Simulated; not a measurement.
# Fe15Co: a trial structure relaxed, part 2 of 3

Aim: relax Fe15Co from this start, structure listed in a database for this formula (Pm-3m, No. 221), and see where it ends.

DFT PBE, scalar-relativistic, plane waves, PAW. Earlier steps stand in the parts before.

## 3. A loose first relaxation

The input, input.yaml:

```yaml
crystal:
  lattice:
    - [5.72601186, 0.0, 0.0]
    - [0.0, 5.72601186, 0.0]
    - [0.0, 0.0, 5.72601186]
  atoms:
    - { symbol: Fe, position: [0.5, 0.5, 0.5], spin: 2.72 }
    - { symbol: Fe, position: [0.5, 0.0, 0.5], spin: 2.62 }
    - { symbol: Fe, position: [0.5, 0.5, 0.0], spin: 2.62 }
    - { symbol: Fe, position: [0.0, 0.5, 0.5], spin: 2.62 }
    - { symbol: Fe, position: [0.5, 0.0, 0.0], spin: 2.52 }
    - { symbol: Fe, position: [0.0, 0.0, 0.5], spin: 2.52 }
    - { symbol: Fe, position: [0.0, 0.5, 0.0], spin: 2.52 }
    - { symbol: Fe, position: [0.24772221, 0.24772221, 0.24772221], spin: 2.67 }
    - { symbol: Fe, position: [0.24772221, 0.75227779, 0.24772221], spin: 2.67 }
    - { symbol: Fe, position: [0.24772221, 0.24772221, 0.75227779], spin: 2.67 }
    - { symbol: Fe, position: [0.75227779, 0.24772221, 0.24772221], spin: 2.67 }
    - { symbol: Fe, position: [0.75227779, 0.75227779, 0.24772221], spin: 2.67 }
    - { symbol: Fe, position: [0.24772221, 0.75227779, 0.75227779], spin: 2.67 }
    - { symbol: Fe, position: [0.75227779, 0.24772221, 0.75227779], spin: 2.67 }
    - { symbol: Fe, position: [0.75227779, 0.75227779, 0.75227779], spin: 2.67 }
    - { symbol: Co, position: [0.0, 0.0, 0.0], spin: 1.96 }
basis:
  ecutwfc: 420
kpoints:
  mp_grid: { grid: [4, 4, 4] }
hamiltonian:
  xc: pbe
scf:
  occupations: { method: gaussian, width: 0.1 }
  lower_state_search: "off"
output:
  forces: true
  stress: true
  eigenvalues: true
  populations: true
magnetization:
  spin_polarized: true
relax:
  adjacent_minimum: "off"
  f_tol: 0.04
  max_steps: 70
  cell: { stress_tol: 0.4 }
```

Launch:

```bash
> dft run input.yaml --threads 1 --pin off --max-ram 2560MiB --backend cpu --events-out ev --progress --plain --runs-dir out
```

What it wrote:

```text
Warning: RAYON_NUM_THREADS=1 ignored (pool sized by the plan → 1); use --threads N
Engine: dft, aarch64-unknown-linux-gnu
Pseudopotentials: kind: paw
Pseudopotential: Fe, paw, valence charge 16, recommended cutoff 420 eV (normal), Fe.paw
Pseudopotential: Co, paw, valence charge 17, recommended cutoff 420 eV (normal), Co.paw
Functional definition: PBE
  parameter kappa = 0.804
  parameter beta = 0.06672455060314922
  exchange = pbe_x(kappa = kappa, mu = beta*pi^2/3)
  correlation = pbe_c(beta = beta)
Crystal: 16 atoms, lattice volume = 187.740 Å³
Basis set: ecut = 420 eV, 3743 PW (Γ), exchange–correlation on 80×80×80 points (8 copies of the dense FFT grid, shifted against one another)
Bands: 180, of which v1, the nominal top of the filled ones, is band 129 counted from 1 (128 counted from 0)
Symmetry: 48 space group operations
Space group: Pm-3m (ITA 221), of the structure as read, at distance tolerance 5.7e-5 Å
Magnetic group: BNS 221.92 (UNI 1594), of the structure as read, at distance tolerance 5.7e-5 Å
k-points: 10 of 64
Non-local potential: Fe, projectors of the file, l = 0: 3, l = 1: 2, l = 2: 3, l = 3: 1
Non-local potential: Co, projectors of the file, l = 0: 3, l = 1: 2, l = 2: 3, l = 3: 1
PAW form: soft (Blöchl's): semilocal exchange-correlation on the pseudo side does not see the compensation charge
PAW one-centre angular grid: Fe, 590 points (default); XC on 64 Gauss nodes
PAW one-centre angular grid: Co, 590 points (default); XC on 64 Gauss nodes
Initial density: superposition of atomic densities (chi_scale 0.1, normalization cell)
Starting moments: Σ|m| = 41.46 μB on 16 of 16 sites
Initial wavefunctions: pseudopotential atomic-orbital guess
Functional: x = pbe(κ = 0.804, μ = 0.2195149727645171), c = pbe(β = 0.06672455060314922)
iter 1 solved again at ethr=1.85e-3 eV; its pass at ethr=3.10e-3 eV (dr2=4.75e0 eV) is discarded
SCF iter   1: F=—  HF=-72331.439120 eV  |F-HF|=—  |Δ(HF+E_count)|=         —  Δρ=4.22e-2 (↑3.47e-2 ↓4.22e-2)  dr2=4.78e0  dr2_m=8.06e-1  M=36.947 μB ∫|m|=37.277 μB  β_m=0.30  ethr=1.85e-3  ⟨swp⟩=2.1  Hψ=15095  notcnv=0
preconditioner: auto → Kerker (q_TF=auto, 2.875 Å⁻¹)  [metal: Δε(μ)=0.036 eV  Ē_g=7.720 eV  σ=0.100 eV  W_gap=0.20  n_scr=80 (ndim 8)  ℏωp=30.8 eV  f_vac=0.000  D(μ)=10.21/eV (n_scr^D=92)]
spin=Collinear: Kerker preconditioning applied to the charge; magnetization (m = ρ↑ − ρ↓) channel mixes plain (no charge-response kernel on spin).
SCF iter   2: F=—  HF=-72332.113446 eV  |F-HF|=—  |Δ(HF+E_count)|=   6.74e-1  Δρ=3.09e-2 (↑1.51e-2 ↓3.09e-2)  dr2=1.50e0  dr2_m=5.05e-1  M=37.044 μB ∫|m|=37.692 μB  β_m=0.30  ethr=1.85e-3  ⟨swp⟩=2.0  Hψ=5256  notcnv=0
SCF iter   3: F=—  HF=-72332.690835 eV  |F-HF|=—  |Δ(HF+E_count)|=   5.77e-1  Δρ=2.74e-2 (↑1.26e-2 ↓2.74e-2)  dr2=1.89e0  dr2_m=3.31e-1  M=37.000 μB ∫|m|=37.972 μB  β_m=0.30  ethr=5.85e-4  ⟨swp⟩=2.0  Hψ=4639  notcnv=0  defer=218
SCF iter   4: F=—  HF=-72332.902627 eV  |F-HF|=—  |Δ(HF+E_count)|=   2.12e-1  Δρ=1.48e-2 (↑8.57e-3 ↓1.48e-2)  dr2=7.79e-2  dr2_m=2.17e-1  M=36.954 μB ∫|m|=38.216 μB  β_m=0.30  ethr=5.85e-4  ⟨swp⟩=2.0  Hψ=4706  notcnv=0  defer=300
SCF iter   5: F=—  HF=-72333.116757 eV  |F-HF|=—  |Δ(HF+E_count)|=   2.14e-1  Δρ=1.13e-2 (↑7.82e-3 ↓1.13e-2)  dr2=6.62e-2  dr2_m=1.40e-1  M=36.862 μB ∫|m|=38.347 μB  β_m=0.30  ethr=3.03e-5  ⟨swp⟩=2.0  Hψ=5273  notcnv=0  defer=454
SCF iter   6: F=—  HF=-72333.296259 eV  |F-HF|=—  |Δ(HF+E_count)|=   1.80e-1  Δρ=9.58e-3 (↑9.58e-3 ↓6.44e-3)  dr2=2.63e-2  dr2_m=1.04e-1  M=36.850 μB ∫|m|=38.499 μB  β_m=1.00  ethr=2.58e-5  ⟨swp⟩=2.0  Hψ=6309  notcnv=0  defer=483
SCF iter   7: F=—  HF=-72333.405506 eV  |F-HF|=—  |Δ(HF+E_count)|=   1.09e-1  Δρ=3.53e-3 (↑3.53e-3 ↓1.97e-3)  dr2=8.83e-3  dr2_m=1.08e-2  M=36.678 μB ∫|m|=38.786 μB  β_m=1.00  ethr=1.02e-5  ⟨swp⟩=2.0  Hψ=6387  notcnv=0  defer=486
SCF iter   8: F=—  HF=-72333.436910 eV  |F-HF|=—  |Δ(HF+E_count)|=   3.14e-2  Δρ=1.99e-3 (↑1.99e-3 ↓7.48e-4)  dr2=6.53e-3  dr2_m=1.52e-3  M=36.646 μB ∫|m|=38.889 μB  β_m=0.30  ethr=3.44e-6  ⟨swp⟩=2.0  Hψ=4225  notcnv=0  defer=486
Mixer restart at iter 8: flushing history
spin-set hold released at iteration 8 (site moments contracting): the magnetisation degrees of freedom join the quasi-Newton model from the next iteration; the mixer history was flushed
SCF iter   9: F=—  HF=-72333.460253 eV  |F-HF|=—  |Δ(HF+E_count)|=   2.33e-2  Δρ=1.87e-3 (↑1.87e-3 ↓8.50e-4)  dr2=5.37e-3  dr2_m=1.56e-3  M=36.660 μB ∫|m|=38.925 μB  β_m=0.65  ethr=2.54e-6  ⟨swp⟩=2.0  Hψ=4573  notcnv=0  defer=486
SCF iter  10: F=—  HF=-72333.502100 eV  |F-HF|=—  |Δ(HF+E_count)|=   4.18e-2  Δρ=1.00e-2 (↑4.37e-3 ↓1.00e-2)  dr2=3.75e-1  dr2_m=1.70e-2  M=36.647 μB ∫|m|=38.977 μB  β_m=0.31  ethr=2.09e-6  ⟨swp⟩=2.1  Hψ=6173  notcnv=0  defer=486  recentre
SCF iter  11: F=—  HF=-72333.482834 eV  |F-HF|=—  |Δ(HF+E_count)|=   1.93e-2  Δρ=7.91e-4 (↑6.65e-4 ↓7.91e-4)  dr2=1.68e-3  dr2_m=5.35e-4  M=36.666 μB ∫|m|=38.985 μB  β_m=0.38  ethr=2.09e-6  ⟨swp⟩=2.0  Hψ=6403  notcnv=0  defer=484
SCF iter  12: F=—  HF=-72333.484703 eV  |F-HF|=—  |Δ(HF+E_count)|=   1.87e-3  Δρ=9.09e-4 (↑4.23e-4 ↓9.09e-4)  dr2=2.19e-3  dr2_m=3.64e-4  M=36.674 μB ∫|m|=39.016 μB  β_m=0.40  ethr=6.55e-7  ⟨swp⟩=2.0  Hψ=5797  notcnv=0  defer=488
SCF iter  13: F=—  HF=-72333.484779 eV  |F-HF|=—  |Δ(HF+E_count)|=   7.60e-5  Δρ=3.29e-4 (↑2.83e-4 ↓3.29e-4)  dr2=1.22e-4  dr2_m=1.31e-4  M=36.673 μB ∫|m|=39.020 μB  β_m=0.53  ethr=6.55e-7  ⟨swp⟩=1.9  Hψ=3556  notcnv=0  defer=488
SCF iter  14: F=—  HF=-72333.484933 eV  |F-HF|=—  |Δ(HF+E_count)|=   1.55e-4  Δρ=6.34e-4 (↑3.22e-4 ↓6.34e-4)  dr2=1.49e-3  dr2_m=8.16e-5  M=36.677 μB ∫|m|=39.034 μB  β_m=0.53  ethr=4.76e-8  ⟨swp⟩=2.0  Hψ=5679  notcnv=0  defer=488
SCF iter  15: F=—  HF=-72333.484873 eV  |F-HF|=—  |Δ(HF+E_count)|=   6.06e-5  Δρ=7.36e-5 (↑3.95e-5 ↓7.36e-5)  dr2=1.39e-5  dr2_m=3.22e-6  M=36.675 μB ∫|m|=39.035 μB  β_m=0.68  ethr=4.76e-8  ⟨swp⟩=2.0  Hψ=5677  notcnv=0  defer=488
SCF iter  16: F=—  HF=-72333.484820 eV  |F-HF|=—  |Δ(HF+E_count)|=   5.32e-5  Δρ=5.69e-5 (↑5.69e-5 ↓4.76e-5)  dr2=1.15e-5  dr2_m=1.42e-6  M=36.677 μB ∫|m|=39.037 μB  β_m=0.84  ethr=5.42e-9  ⟨swp⟩=1.9  Hψ=4381  notcnv=0  defer=502
SCF iter  17: F=—  HF=-72333.484824 eV  |F-HF|=—  |Δ(HF+E_count)|=   4.37e-6  Δρ=1.15e-4 (↑7.84e-5 ↓1.15e-4)  dr2=7.03e-5  dr2_m=1.23e-6  M=36.677 μB ∫|m|=39.038 μB  β_m=0.55  ethr=4.46e-9  ⟨swp⟩=2.0  Hψ=4244  notcnv=0  defer=502  recentre
SCF iter  18: F=—  HF=-72333.484821 eV  |F-HF|=—  |Δ(HF+E_count)|=   3.34e-6  Δρ=7.17e-5 (↑3.07e-5 ↓7.17e-5)  dr2=1.66e-5  dr2_m=1.16e-6  M=36.677 μB ∫|m|=39.038 μB  β_m=0.42  ethr=4.46e-9  ⟨swp⟩=2.0  Hψ=5517  notcnv=0  defer=502
SCF iter  19: F=—  HF=-72333.484821 eV  |F-HF|=—  |Δ(HF+E_count)|=   2.39e-7  Δρ=6.62e-5 (↑3.03e-5 ↓6.62e-5)  dr2=1.71e-5  dr2_m=7.14e-7  M=36.677 μB ∫|m|=39.038 μB  β_m=0.31  ethr=4.46e-9  ⟨swp⟩=2.0  Hψ=4072  notcnv=0  defer=502
SCF iter  20: F=—  HF=-72333.484820 eV  |F-HF|=—  |Δ(HF+E_count)|=   7.58e-7  Δρ=2.62e-5 (↑1.41e-5 ↓2.62e-5)  dr2=2.95e-6  dr2_m=1.29e-7  M=36.677 μB ∫|m|=39.038 μB  β_m=0.54  ethr=4.46e-9  ⟨swp⟩=1.1  Hψ=3099  notcnv=0  defer=502
SCF iter  21: F=—  HF=-72333.484820 eV  |F-HF|=—  |Δ(HF+E_count)|=   8.94e-8  Δρ=1.46e-5 (↑8.71e-6 ↓1.46e-5)  dr2=9.73e-7  dr2_m=2.22e-8  M=36.678 μB ∫|m|=39.038 μB  β_m=0.39  ethr=1.15e-9  ⟨swp⟩=1.2  Hψ=3100  notcnv=0  defer=502
SCF iter  22: F=-72333.484820 eV  HF=-72333.484820 eV  |F-HF|=2.39e-8  |Δ(HF+E_count)|=   4.16e-8  Δρ=3.26e-6 (↑1.90e-6 ↓3.26e-6)  dr2=3.31e-8  dr2_m=3.83e-9  M=36.678 μB ∫|m|=39.038 μB  ethr=3.89e-11  ⟨swp⟩=7.8  Hψ=15493  notcnv=0
SCF 1 converged in 22 iterations: F = -72333.484820 eV  dr2 = 3.31e-8
relax step   1: F+E_penalty+E_count = -72333.48481991 eV  Δ(F+E_penalty+E_count) = +0.000e0 eV  max|allowed force component| = 1.249e-1 eV/Å  Δτ_max = 0.0000 Å  P = -4.113 GPa  Ω = 187.740 Å³  (22 SCF iters, dr2 threshold 1.00e-7 eV, accepted)
[... 23 lines left out ...]
relax step   2: F+E_penalty+E_count = -72333.55038722 eV  Δ(F+E_penalty+E_count) = -6.557e-2 eV  max|allowed force component| = 6.063e-2 eV/Å  Δτ_max = 0.0098 Å  P = -1.844 GPa  Ω = 184.971 Å³  energy of the carried Pulay correction = +1.764e-3 eV  (14 SCF iters, dr2 threshold 1.60e-6 eV, accepted)
[... 38 lines left out ...]
relax step   4: F+E_penalty+E_count = -72333.57017317 eV  Δ(F+E_penalty+E_count) = -1.823e-3 eV  max|allowed force component| = 3.256e-3 eV/Å  Δτ_max = 0.0003 Å  P = -0.072 GPa  Ω = 182.541 Å³  energy of the carried Pulay correction = +3.335e-3 eV  (11 SCF iters, dr2 threshold 8.71e-7 eV, accepted)
[... 17 lines left out ...]
relax step   5: F+E_penalty+E_count = -72333.56730309 eV  Δ(F+E_penalty+E_count) = +2.870e-3 eV  max|allowed force component| = 3.193e-3 eV/Å  Δτ_max = 0.0000 Å  P = -0.073 GPa  Ω = 182.541 Å³  stress off target by 7.28e-2 GPa  SCF on the basis re-selected at this cell (its energy is not comparable with the rows above)  (12 SCF iters)
[... 1 line left out ...]
SCF converged after 12 iterations
Magnetization: 35.3041 μB (146.1521 up, 110.8479 down)
Absolute magnetization: 37.5113 μB (∫|ρ↑−ρ↓|, with the PAW one-centre terms)
Spin contamination: 0.6875 ħ² per cell (⟨S²⟩ above its minimum at these occupations)
Per-site moments (μB) at R_I (Å): [(2.2547679766905584, 1.014383995450565), (2.274236742711006, 1.0136198875927818), (2.274236742711007, 1.0136198875927818), (2.2742367427110053, 1.0136198875927818), (2.2302137970786133, 1.012855203284732), (2.230213797078614, 1.012855203284732), (2.2302137970786107, 1.012855203284732), (2.338773210259596, 1.0120899412198054), (2.338773210259597, 1.012089941219805), (2.3387732102595975, 1.0120899412198052), (2.3387732102595957, 1.012089941219805), (2.3387732102595975, 1.012089941219805), (2.3387732102595966, 1.012089941219805), (2.338773210259597, 1.012089941219805), (2.338773210259596, 1.0120899412198048), (1.7551065954008565, 1.0120899412198048)]
Free energy (F): -72333.567303 eV
Harris-Foulkes:  -72333.567303 eV  (|F-HF|=5.78e-9)
Internal energy: -72333.479461 eV  (E = F + TS)
E sigma→0 (E₀):  -72333.523382 eV
Entropy (-TS):   -0.087842 eV (-5.490 meV/atom)
Fermi energy:    18.422643 eV
--- Per-component energies (eV) ---
  E_band       = -3452.044565
  E_kinetic    = 5707.744935
  E_local      = -33961.515479  (includes V_loc(G=0)·N_el)
  E_nonlocal   = 3734.511471
  E_hartree    = 14260.691043
  E_xc         = -1926.523722
  E_vxc        = -2481.131818  (∫ρ·V_xc dr)
  E_paw        = -22011.315323  (= ΣΔE_a)
  E_vpaw       = -4973.046300  (= ΣTr[D̂ρ^β])
  E_aug_tail   = 0.015468  (compensation charges beyond the density's cutoff)
  E_ewald      = -38137.087854
  E_smearing   = -0.087842  (= −TS)
  E_closure    = 0.000000  (closes the sum)
  Σ components = -72333.567303   (vs F -72333.567303, Δ=0.00e0)
--- Forces (eV/Å), atoms counted from 1 ---
  atom   1  Fe    -0.00000000     0.00000000     0.00000000
  atom   2  Fe     0.00000000     0.00000000    -0.00000000
  atom   3  Fe     0.00000000     0.00000000    -0.00000000
  atom   4  Fe    -0.00000000     0.00000000     0.00000000
  atom   5  Fe    -0.00000000    -0.00000000    -0.00000000
  atom   6  Fe    -0.00000000    -0.00000000    -0.00000000
  atom   7  Fe    -0.00000000    -0.00000000    -0.00000000
  atom   8  Fe    -0.00319277    -0.00319277    -0.00319277
  atom   9  Fe    -0.00319277     0.00319277    -0.00319277
  atom  10  Fe    -0.00319277    -0.00319277     0.00319277
  atom  11  Fe     0.00319277    -0.00319277    -0.00319277
  atom  12  Fe     0.00319277     0.00319277    -0.00319277
  atom  13  Fe    -0.00319277     0.00319277     0.00319277
  atom  14  Fe     0.00319277    -0.00319277     0.00319277
  atom  15  Fe     0.00319277     0.00319277     0.00319277
  atom  16  Co     0.00000000     0.00000000     0.00000000
  max |Σ_I F_I| component: 1.08e-17 eV/Å
--- Stress (GPa, compression-positive) ---
       -0.072770      -0.000000       0.000000
       -0.000000      -0.072770      -0.000000
        0.000000      -0.000000      -0.072770
  P = ⅓ Tr σ = -0.0728 GPa (-0.728 kbar)
--- Band table (eV; the first three rows and the last of 20) ---
[... 4 lines left out ...]
--- Relaxed structure (4 steps of the walk, 4 accepted, 1 SCFs on fresh bases) ---
  F+E_penalty+E_count = -72333.56730309 eV   max|allowed force component| = 3.193e-3 eV/Å   (the final SCF, on the basis selected at the relaxed cell)
  cell:  # Å, volume = 182.5405 Å³
    - [5.672655868326782, -6.27933408951255e-34, -6.419766481290786e-35]
    - [-6.27933408951255e-34, 5.672655868326782, 1.6049416203226965e-35]
    - [-6.419766481290786e-35, 1.6049416203226965e-35, 5.672655868326782]
  atoms:
    - { symbol: Fe, position: [0.5, 0.5, 0.5] }
    - { symbol: Fe, position: [0.5, 1.0354904557917043e-20, 0.5] }
    - { symbol: Fe, position: [0.5, 0.5, 2.0118100283953107e-20] }
    - { symbol: Fe, position: [9.437755868501533e-20, 0.5, 0.5] }
    - { symbol: Fe, position: [0.5, 1.035490455791704e-20, 2.0118100283953117e-20] }
    - { symbol: Fe, position: [9.437755868501525e-20, 1.0354904557917054e-20, 0.5] }
    - { symbol: Fe, position: [9.437755868501528e-20, 0.5, 2.011810028395311e-20] }
    - { symbol: Fe, position: [0.2497169894231987, 0.2497169894231987, 0.2497169894231987] }
    - { symbol: Fe, position: [0.2497169894231987, 0.7502830105768014, 0.2497169894231987] }
    - { symbol: Fe, position: [0.2497169894231987, 0.2497169894231987, 0.7502830105768014] }
    - { symbol: Fe, position: [0.7502830105768014, 0.2497169894231987, 0.2497169894231987] }
    - { symbol: Fe, position: [0.7502830105768014, 0.7502830105768014, 0.2497169894231987] }
    - { symbol: Fe, position: [0.2497169894231987, 0.7502830105768014, 0.7502830105768014] }
    - { symbol: Fe, position: [0.7502830105768014, 0.2497169894231987, 0.7502830105768014] }
    - { symbol: Fe, position: [0.7502830105768014, 0.7502830105768014, 0.7502830105768014] }
    - { symbol: Co, position: [9.43775586850153e-20, 1.0354904557917042e-20, 2.011810028395311e-20] }
--- Löwdin populations: 16 sites ---
  site symbol       q [e]    m [muB]
     0     Fe     15.7812     2.2749
     1     Fe     15.7846     2.3018
     2     Fe     15.7846     2.3018
     3     Fe     15.7846     2.3018
     4     Fe     15.7961     2.2525
     5     Fe     15.7961     2.2525
     6     Fe     15.7961     2.2525
     7     Fe     15.7723     2.3640
     8     Fe     15.7723     2.3640
     9     Fe     15.7723     2.3640
    10     Fe     15.7723     2.3640
    11     Fe     15.7723     2.3640
    12     Fe     15.7723     2.3640
    13     Fe     15.7723     2.3640
    14     Fe     15.7723     2.3640
    15     Co     16.7095     1.7123
  spilling = 0.013965 (of n_electrons = 257.000000)
```

Wall time 7.4 min (1 thread of Arm Neoverse V2, shared host); peak memory 0.96 GiB.

The steps of the relaxation:

| step | energy from step 1 (eV/cell) | largest force component (eV/Å) | pressure (GPa) | volume (Å³) |
| --- | --- | --- | --- | --- |
| 1 | 0.0000 | 0.1249 | -4.11 | 187.74 |
| 2 | -0.0656 | 0.0606 | -1.84 | 184.97 |
| 3 | -0.0835 | 0.0063 | -0.59 | 183.22 |
| 4 | -0.0854 | 0.0033 | -0.07 | 182.54 |
| 5 | -0.0825 | 0.0032 | -0.07 | 182.54 |

Step 1 is the start. Step 5 repeats the geometry before it on a plane-wave basis chosen anew for that cell, so its energy need not be comparable with the rows above.

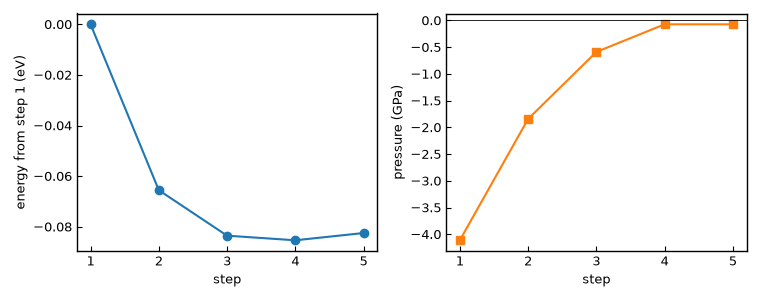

Energy and pressure along the relaxation.

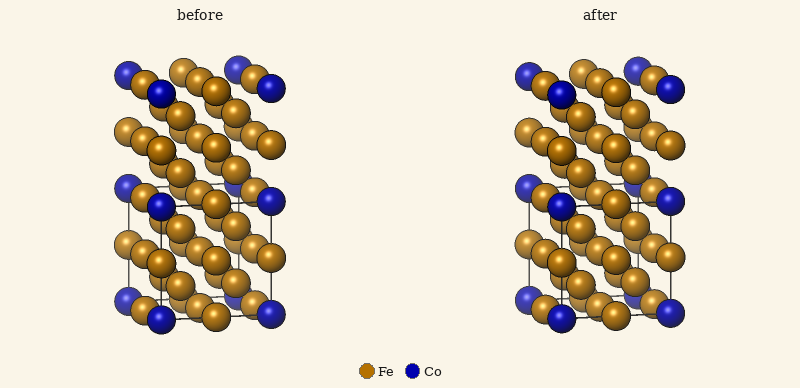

Before and after, at one scale. The change is too small to see at this scale.

|  | before | after | change |
| --- | --- | --- | --- |
| a (Å) | 5.726 | 5.673 | -0.9 % |
| b (Å) | 5.726 | 5.673 | -0.9 % |
| c (Å) | 5.726 | 5.673 | -0.9 % |
| volume (Å³/atom) | 11.73 | 11.41 | -2.8 % |
| shortest distance (Å) | 2.457 | 2.454 | -0.1 % |
| space group (0.01 Å) | Pm-3m | Pm-3m | same |

Forces and stress were held to the start's 48 operations: a distortion of lower symmetry was not tested.

Per atom:

```csv
atom,moment in the atom's sphere (μB),Löwdin electrons
Fe1,2.25,15.78
Fe2,2.27,15.78
Fe3,2.27,15.78
Fe4,2.27,15.78
Fe5,2.23,15.80
Fe6,2.23,15.80
Fe7,2.23,15.80
Fe8,2.34,15.77
Fe9,2.34,15.77
Fe10,2.34,15.77
Fe11,2.34,15.77
Fe12,2.34,15.77
Fe13,2.34,15.77
Fe14,2.34,15.77
Fe15,2.34,15.77
Co16,1.76,16.71
```

The Löwdin counts miss 3.59 of the 257 electrons, which the atomic orbitals do not span, so they are no charges.

(Part 2 of 3 ends here.)
